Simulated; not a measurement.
WP2: single-point calculation

WP2 (C2/m, 6 atoms in the cell), computed with DFT PBE, scalar-relativistic, plane waves, PAW, no spin polarisation.

The structure derives from an entry of the Crystallography Open Database. Figures and captions count atoms from 1; the log counts them from 0 in places.

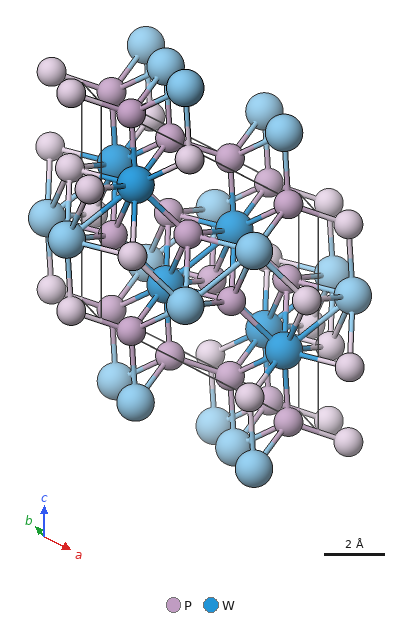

The input geometry (ball-and-stick view of the cell 2 times as large as that of the calculation, set on its symmetry axes, seen slightly off an axis; neighbours outside the cell are drawn fainter). An atom can appear more than once, as a periodic image.

Input file:
```yaml
crystal:
  lattice:
    - [4.2499995511, -1.5839998327, 0.0]
    - [4.2499995511, 1.5839998327, 0.0]
    - [-3.6613396132, 0.0, 6.5065893128]
  atoms:
    - { symbol: P, position: [0.138, 0.138, 0.0241] }
    - { symbol: P, position: [0.862, 0.862, 0.9759] }
    - { symbol: P, position: [0.5988, 0.5988, 0.3968] }
    - { symbol: P, position: [0.4012, 0.4012, 0.6032] }
    - { symbol: W, position: [0.8418, 0.8418, 0.2935] }
    - { symbol: W, position: [0.1582, 0.1582, 0.7065] }
basis:
  ecutwfc: 420
kpoints:
  mp_grid: { grid: [6, 6, 4] }
hamiltonian:
  xc: pbe
scf:
  occupations: { method: gaussian, width: 0.1 }
output:
  forces: true
  stress: true
  eigenvalues: true
```

Machine: 4 threads of Arm Neoverse V2, 24 GiB of memory available, shared host.

Launched with:
```bash
dft run input.yaml --threads 4 --pin off --max-ram 10240MiB --backend cpu --events-out ev --progress --plain --runs-dir out
```

Output:
```
Engine: dft, aarch64-unknown-linux-gnu
Pseudopotentials: kind: paw
Pseudopotential: P, paw, valence charge 5, recommended cutoff 420 eV (normal), P.paw
Pseudopotential: W, paw, valence charge 14, recommended cutoff 420 eV (normal), W.paw
Functional definition: PBE
  parameter kappa = 0.804
  parameter beta = 0.06672455060314922
  exchange = pbe_x(kappa = kappa, mu = beta*pi^2/3)
  correlation = pbe_c(beta = beta)
Crystal: 6 atoms, lattice volume = 87.605 Å³
Basis set: ecut = 420 eV, 1737 PW (Γ), exchange–correlation on 64×64×100 points (8 copies of the dense FFT grid, shifted against one another)
Bands: 30, of which v1, the nominal top of the filled ones, is band 24 counted from 1 (23 counted from 0)
Symmetry: 4 space group operations
Space group: C2/m (ITA 12), of the structure as read, at distance tolerance 4.4e-5 Å
k-points: 47 of 144
Non-local potential: P, projectors of the file, l = 0: 2, l = 1: 2, l = 2: 2
Non-local potential: W, projectors of the file, l = 0: 3, l = 1: 2, l = 2: 2, l = 3: 1
PAW form: soft (Blöchl's): semilocal exchange-correlation on the pseudo side does not see the compensation charge
PAW one-centre angular grid: P, 110 points (default); XC on 64 Gauss nodes
PAW one-centre angular grid: W, 590 points (default); XC on 64 Gauss nodes
Initial density: superposition of atomic densities (neutral atoms: chi_scale 0, normalization atom), corrected by the library's trained network
Initial wavefunctions: pseudopotential atomic-orbital guess
Functional: x = pbe(κ = 0.804, μ = 0.2195149727645171), c = pbe(β = 0.06672455060314922)
SCF iter   1: F=—  HF=-23794.683106 eV  |F-HF|=—  |Δ(HF+E_count)|=         —  Δρ=7.50e-3  dr2=4.20e-2  ethr=1.77e-3  ⟨swp⟩=6.0  Hψ=6827  notcnv=0
preconditioner: auto → Kerker (q_TF=auto, 2.468 Å⁻¹)  [metal: Δε(μ)=0.095 eV  Ē_g=8.004 eV  σ=0.100 eV  W_gap=0.47  n_scr=20 (ndim 8)  ℏωp=22.4 eV  f_vac=0.000  D(μ)=1.68/eV (n_scr^D=8)]
SCF iter   2: F=—  HF=-23794.679470 eV  |F-HF|=—  |Δ(HF+E_count)|=   3.64e-3  Δρ=3.65e-3  dr2=5.88e-3  ethr=8.75e-5  ⟨swp⟩=1.9  Hψ=1964  notcnv=0
SCF iter   3: F=—  HF=-23794.680344 eV  |F-HF|=—  |Δ(HF+E_count)|=   8.75e-4  Δρ=1.22e-3  dr2=6.94e-4  ethr=1.23e-5  ⟨swp⟩=2.4  Hψ=2390  notcnv=0
SCF iter   4: F=—  HF=-23794.680479 eV  |F-HF|=—  |Δ(HF+E_count)|=   1.35e-4  Δρ=1.31e-4  dr2=1.52e-5  ethr=1.45e-6  ⟨swp⟩=2.4  Hψ=2102  notcnv=0
SCF iter   5: F=—  HF=-23794.680482 eV  |F-HF|=—  |Δ(HF+E_count)|=   3.09e-6  Δρ=3.04e-5  dr2=1.03e-6  ethr=3.16e-8  ⟨swp⟩=2.5  Hψ=2167  notcnv=0
SCF iter   6: F=-23794.680482 eV  HF=-23794.680482 eV  |F-HF|=1.30e-8  |Δ(HF+E_count)|=   1.54e-7  Δρ=5.54e-6  dr2=4.35e-8  ethr=2.08e-10  ⟨swp⟩=9.8  Hψ=7031  notcnv=0
SCF 1 converged in 6 iterations: F = -23794.680482 eV  dr2 = 4.35e-8
  greatest PAW one-centre occupation: 1.000 electrons in one spin orbital (limit 2), on the W atom at site 5 (counted from 0), in its partial waves of l = 0
```

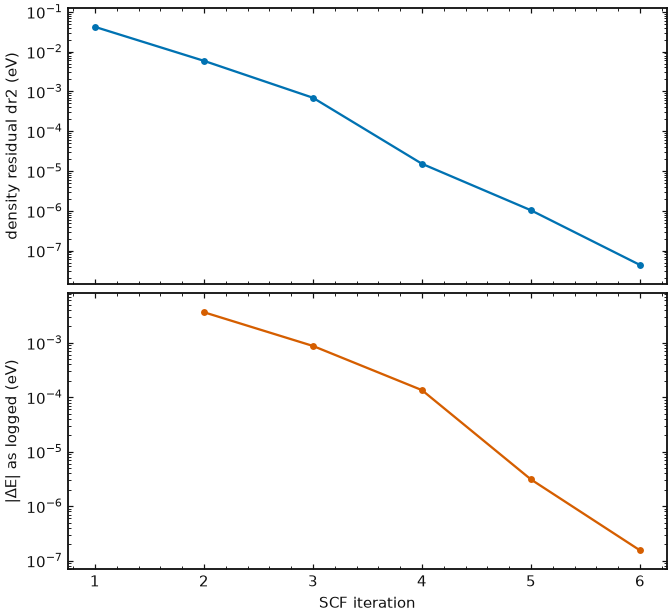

Convergence of the self-consistent field: density residual dr2 and size of the energy change against the SCF iteration. The residual falls at every step.

```
SCF converged after 6 iterations
Free energy (F): -23794.680482 eV
Harris-Foulkes:  -23794.680482 eV  (|F-HF|=1.30e-8)
Internal energy: -23794.671473 eV  (E = F + TS)
E sigma→0 (E₀):  -23794.675978 eV
Entropy (-TS):   -0.009009 eV (-1.501 meV/atom)
Fermi energy:    15.733901 eV
--- Per-component energies (eV) ---
  E_band       = -192.288316
  E_kinetic    = 1197.482709
  E_local      = -2136.789404  (includes V_loc(G=0)·N_el)
  E_nonlocal   = 134.265422
  E_hartree    = 811.965174
  E_xc         = -786.654675
  E_vxc        = -730.006469  (∫ρ·V_xc dr)
  E_paw        = -19402.852354  (= ΣΔE_a)
  E_vpaw       = -281.176136  (= ΣTr[D̂ρ^β])
  E_aug_tail   = -0.000102  (compensation charges beyond the density's cutoff)
  E_ewald      = -3612.088243
  E_smearing   = -0.009009  (= −TS)
  E_closure    = 0.000000  (closes the sum)
  Σ components = -23794.680482   (vs F -23794.680482, Δ=0.00e0)
--- Forces (eV/Å), atoms counted from 1 ---
  atom   1  P     -0.02091409    -0.00000000     0.02727968
  atom   2  P      0.02091409     0.00000000    -0.02727968
  atom   3  P      0.12180584    -0.00000000     0.15011423
  atom   4  P     -0.12180584     0.00000000    -0.15011423
  atom   5  W     -0.05131781    -0.00000000     0.02333113
  atom   6  W      0.05131781     0.00000000    -0.02333113
  max |Σ_I F_I| component: 2.08e-17 eV/Å
--- Stress (GPa, compression-positive) ---
        2.976639      -0.000000       0.439686
       -0.000000       3.358566       0.000000
        0.439686       0.000000       3.751473
  P = ⅓ Tr σ = 3.3622 GPa (33.622 kbar)
--- Band table (eV; the first three rows and the last of 47) ---
  k-point 0: bands = ["-58.4174", "-58.4043", "-22.9178", "-22.6960", "-22.6958", "-22.6706", "-22.6702", "-22.6458", "0.2858", "2.6294", "4.8205", "7.1773", "7.9577", "9.0858", "9.3059", "11.9495", "12.1781", "12.1877", "12.4474", "12.7438", "13.4200", "13.5924", "13.9955", "15.4344", "16.1980", "16.7606", "17.5180", "18.6940", "19.3851", "19.7172"]
  k-point 1: bands = ["-58.4174", "-58.4044", "-22.9121", "-22.7000", "-22.6964", "-22.6699", "-22.6693", "-22.6488", "0.4981", "2.0871", "5.1945", "7.1464", "8.1225", "9.2529", "9.5368", "11.1941", "11.8896", "12.2600", "12.3856", "12.8806", "13.4484", "13.5485", "13.9240", "15.5297", "16.4673", "16.6909", "17.7567", "18.8208", "18.9903", "19.7458"]
  k-point 2: bands = ["-58.4173", "-58.4044", "-22.9060", "-22.7046", "-22.6970", "-22.6693", "-22.6679", "-22.6519", "0.9212", "1.4208", "5.4517", "7.1142", "8.5594", "9.2798", "9.7394", "10.5463", "11.8972", "12.1965", "12.3692", "12.7317", "12.7850", "14.2034", "14.2635", "14.6990", "17.2225", "17.4547", "17.8143", "18.0211", "18.3359", "19.3520"]
  k-point 46: bands = ["-58.4173", "-58.4043", "-22.9174", "-22.7095", "-22.6968", "-22.6715", "-22.6706", "-22.6479", "2.1885", "2.4913", "3.6519", "4.3851", "7.9987", "8.5739", "12.1087", "12.2208", "12.4505", "12.5004", "12.5210", "13.3449", "13.8055", "13.8551", "14.7271", "15.3118", "16.3904", "16.8278", "16.9366", "17.9821", "18.2525", "18.3940"]
```

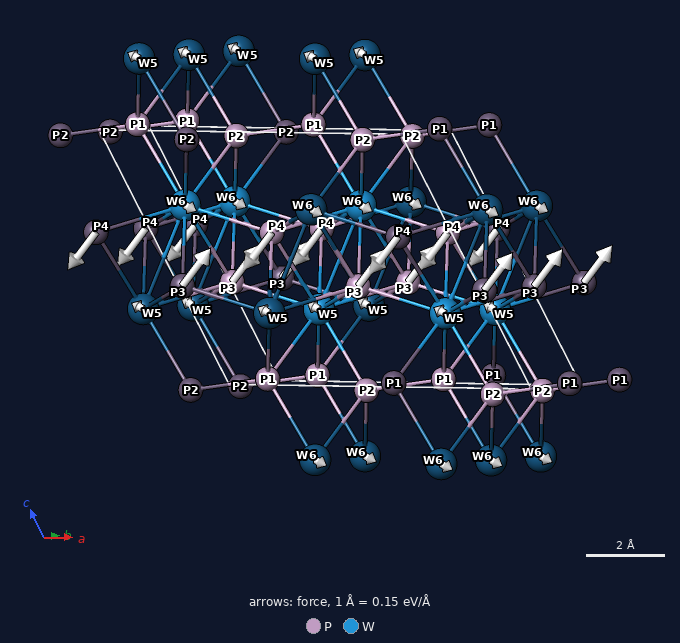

Forces on the atoms as white arrows (ball-and-stick view of the cell 2 times as large as that of the calculation, set on its symmetry axes, seen at an oblique angle; neighbours outside the cell are drawn fainter; atoms are numbered from 1 in the order of the input). The largest act on P3, P4 (0.19 eV/Å). The geometry is not a stationary point of this energy.

Key numbers:

```tsv
quantity	value
outcome	converged
space group (tolerance 0.01 Å)	C2/m (12)
electrons treated	48
free energy	−23794.6805 eV
Fermi energy	15.734 eV
gap on the k-point mesh	none (metallic)
pressure	3.36 GPa
largest force (length of the vector)	0.193 eV/Å
wall time	1.4 s (CPU time 5.2 s)
peak memory	0.44 GiB
```

Remarks:

Spin–orbit coupling is left out, which matters for W.
